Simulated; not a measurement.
Run report: MgO, single-point calculation

MgO (Fm-3m, 2 atoms in the cell), computed with DFT PBE, scalar-relativistic, plane waves, PAW, no spin polarisation.

The structure derives from a Materials Project entry. Figures and captions count atoms from 1; the log counts them from 0 in places.

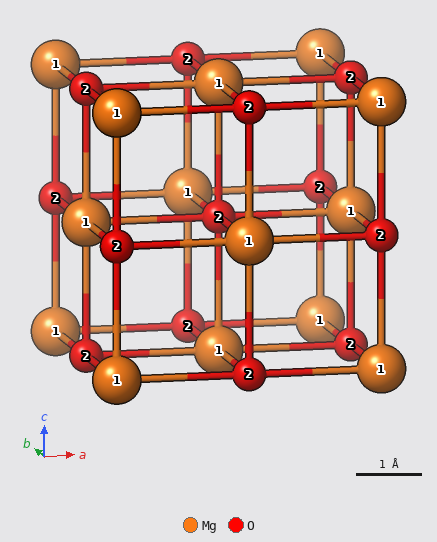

**Figure 1.** The input geometry (ball-and-stick view of the cell 4 times as large as that of the calculation, set on its symmetry axes, seen slightly off an axis; atoms are numbered from 1 in the order of the input). An atom can appear more than once, as a periodic image. Near neighbours in the periodic cell (some may lie outside the picture): Mg has 6 O at 2.10 Å; O has 6 Mg at 2.10 Å.

Input
```yaml
crystal:
  lattice:
    - [0.0, 2.0970013927, 2.0970013927]
    - [2.0970013927, 0.0, 2.0970013927]
    - [2.0970013927, 2.0970013927, 0.0]
  atoms:
    - { symbol: Mg, position: [0.0, 0.0, 0.0] }
    - { symbol: O, position: [0.5, 0.5, 0.5] }
basis:
  ecutwfc: 420
kpoints:
  mp_grid: { grid: [8, 8, 8] }
hamiltonian:
  xc: pbe
scf:
  occupations: { method: gaussian, width: 0.1 }
output:
  forces: true
  stress: true
  eigenvalues: true
```

Run on 8 threads of Intel Xeon @ 2.50GHz (Skylake/Cascade Lake), 189 GiB of memory available, shared host.

Run as:
```bash
dft run input.yaml --threads 8 --pin off --max-ram 16384MiB --backend cpu --events-out ev --progress --plain --runs-dir out
```

What the program printed
```
Engine: dft, x86_64-unknown-linux-gnu
Pseudopotentials: kind: paw
Pseudopotential: Mg, paw, valence charge 10, recommended cutoff 420 eV (normal), Mg.paw
Pseudopotential: O, paw, valence charge 6, recommended cutoff 420 eV (normal), O.paw
Functional definition: PBE
  parameter kappa = 0.804
  parameter beta = 0.06672455060314922
  exchange = pbe_x(kappa = kappa, mu = beta*pi^2/3)
  correlation = pbe_c(beta = beta)
Crystal: 2 atoms, lattice volume = 18.443 Å³
Basis set: ecut = 420 eV, 339 PW (Γ), exchange–correlation on 40×40×40 points (8 copies of the dense FFT grid, shifted against one another)
Bands: 12, of which v1, the nominal top of the filled ones, is band 8 counted from 1 (7 counted from 0)
Symmetry: 48 space group operations
Space group: Fm-3m (ITA 225), of the structure as read, at distance tolerance 2.6e-5 Å
k-points: 29 of 512
Non-local potential: Mg, projectors of the file, l = 0: 3, l = 1: 2, l = 2: 1
Non-local potential: O, projectors of the file, l = 0: 2, l = 1: 2, l = 2: 1
PAW form: soft (Blöchl's): semilocal exchange-correlation on the pseudo side does not see the compensation charge
PAW one-centre angular grid: Mg, 110 points (default); XC on 64 Gauss nodes
PAW one-centre angular grid: O, 110 points (default); XC on 64 Gauss nodes
Initial density: superposition of atomic densities (neutral atoms: chi_scale 0, normalization atom), corrected by the library's trained network
Initial wavefunctions: pseudopotential atomic-orbital guess
Functional: x = pbe(κ = 0.804, μ = 0.2195149727645171), c = pbe(β = 0.06672455060314922)
SCF iter   1: F=—  HF=-2494.121957 eV  |F-HF|=—  |Δ(HF+E_count)|=         —  Δρ=5.87e-4  dr2=9.85e-6  ethr=1.77e-3  ⟨swp⟩=5.1  Hψ=1964  notcnv=0
preconditioner: auto → none  [insulator: Δε(μ)=4.867 eV  Ē_g=18.691 eV  σ=0.100 eV  W_gap=1.00  n_scr=8 (ndim 8)  ℏωp=24.5 eV  f_vac=0.000  D(μ)=0.00/eV (n_scr^D=0)  ε∞_Penn≈2.7]
SCF iter   2: F=—  HF=-2494.122241 eV  |F-HF|=—  |Δ(HF+E_count)|=   2.85e-4  Δρ=3.90e-4  dr2=1.15e-5  ethr=6.16e-8  ⟨swp⟩=3.3  Hψ=972  notcnv=0
SCF iter   3: F=—  HF=-2494.122266 eV  |F-HF|=—  |Δ(HF+E_count)|=   2.42e-5  Δρ=1.93e-4  dr2=2.33e-6  ethr=6.16e-8  ⟨swp⟩=2.1  Hψ=561  notcnv=0
iter 4 did not close the SCF: its close was put off for the readings that it lacked (scf_convergence_deferred on its scf_iter line)
SCF iter   4: F=-2494.122279 eV  HF=-2494.122279 eV  |F-HF|=4.07e-9  |Δ(HF+E_count)|=   1.34e-5  Δρ=2.47e-5  dr2=3.47e-8  ethr=1.46e-8  ⟨swp⟩=2.0  Hψ=549  notcnv=0
iter 5 did not close the SCF: its close was put off for the readings that it lacked (scf_convergence_deferred on its scf_iter line)
SCF iter   5: F=-2494.122279 eV  HF=-2494.122279 eV  |F-HF|=5.24e-9  |Δ(HF+E_count)|=   2.19e-8  Δρ=6.79e-6  dr2=3.84e-9  ethr=2.17e-10  ⟨swp⟩=2.0  Hψ=532  notcnv=0
SCF iter   6: F=-2494.122279 eV  HF=-2494.122279 eV  |F-HF|=5.84e-10  |Δ(HF+E_count)|=   2.34e-9  Δρ=2.18e-6  dr2=3.46e-10  ethr=2.40e-11  ⟨swp⟩=1.8  Hψ=1072  notcnv=0
SCF 1 converged in 6 iterations: F = -2494.122279 eV  dr2 = 3.46e-10
  greatest PAW one-centre occupation: 1.000 electrons in one spin orbital (limit 2), on the Mg atom at site 0 (counted from 0), in its partial waves of l = 0
SCF converged after 6 iterations
Free energy (F): -2494.122279 eV
Harris-Foulkes:  -2494.122279 eV  (|F-HF|=5.84e-10)
Internal energy: -2494.122279 eV  (E = F + TS)
E sigma→0 (E₀):  -2494.122279 eV
Fermi energy:    10.731844 eV
--- Per-component energies (eV) ---
  E_band       = -289.824280
  E_kinetic    = 256.230529
  E_local      = -1594.291418  (includes V_loc(G=0)·N_el)
  E_nonlocal   = 142.841255
  E_hartree    = 551.485713
  E_xc         = -105.411776
  E_vxc        = -135.097824  (∫ρ·V_xc dr)
  E_paw        = -450.060445  (= ΣΔE_a)
  E_vpaw       = -62.480063  (= ΣTr[D̂ρ^β])
  E_aug_tail   = 0.002518  (compensation charges beyond the density's cutoff)
  E_ewald      = -1294.918655
  E_smearing   = -0.000000  (= −TS)
  E_closure    = 0.000000  (closes the sum)
  Σ components = -2494.122279   (vs F -2494.122279, Δ=0.00e0)
--- Forces (eV/Å), atoms counted from 1 ---
  atom   1  Mg    -0.00000000     0.00000000     0.00000000
  atom   2  O      0.00000000    -0.00000000     0.00000000
  max |Σ_I F_I| component: 1.23e-29 eV/Å
--- Stress (GPa, compression-positive) ---
        6.901200       0.000000      -0.000000
       -0.000000       6.901200       0.000000
       -0.000000      -0.000000       6.901200
  P = ⅓ Tr σ = 6.9012 GPa (69.012 kbar)
--- Band table (eV; the first three rows and the last of 29) ---
  k-point 0: bands = ["-63.9555", "-30.6748", "-30.6748", "-30.6748", "-9.0220", "8.2961", "8.2961", "8.2961", "13.1654", "24.1919", "24.1919", "24.1919"]
  k-point 1: bands = ["-63.9541", "-30.6883", "-30.6761", "-30.6761", "-8.8495", "7.3404", "8.1913", "8.1913", "14.0764", "22.5017", "24.5566", "24.5566"]
  k-point 2: bands = ["-63.9508", "-30.7206", "-30.6793", "-30.6793", "-8.4021", "5.6205", "7.9495", "7.9495", "15.5190", "20.9671", "25.0798", "25.0798"]
  k-point 28: bands = ["-63.9432", "-30.7283", "-30.7283", "-30.7072", "-7.3806", "5.3247", "5.3247", "6.5083", "20.0464", "20.0464", "20.6358", "24.0090"]
```

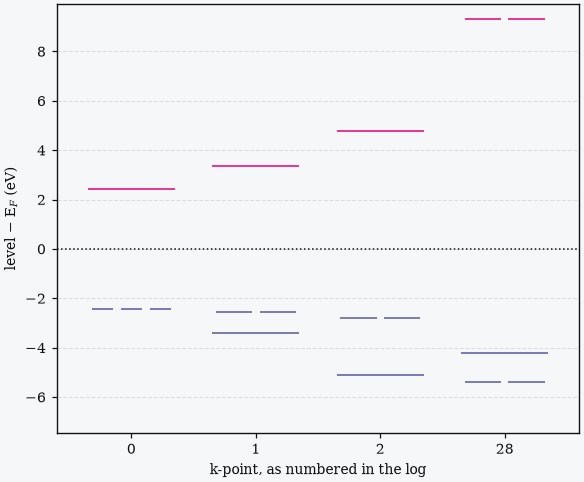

**Figure 2.** Kohn–Sham levels near the Fermi level (dotted) at the few k-points that the log prints; levels within 0.02 eV of each other stand side by side. Among these points the highest filled and lowest empty levels are 4.87 eV apart, which is the gap on the mesh.

Results in brief

| quantity | value |
| --- | --- |
| outcome | converged |
| space group (tolerance 0.01 Å) | Fm-3m (225) |
| electrons treated | 16 |
| free energy | −2494.1223 eV |
| Fermi energy | 10.732 eV |
| gap on the k-point mesh | 4.87 eV |
| pressure | 6.90 GPa |
| largest force (length of the vector) | under 0.001 eV/Å |
| wall time | 0.71 s (CPU time 1.8 s) |
| peak memory | 0.29 GiB |

Notes

The cell is under a pressure of 6.9 GPa at this level, so it is not at its equilibrium volume.
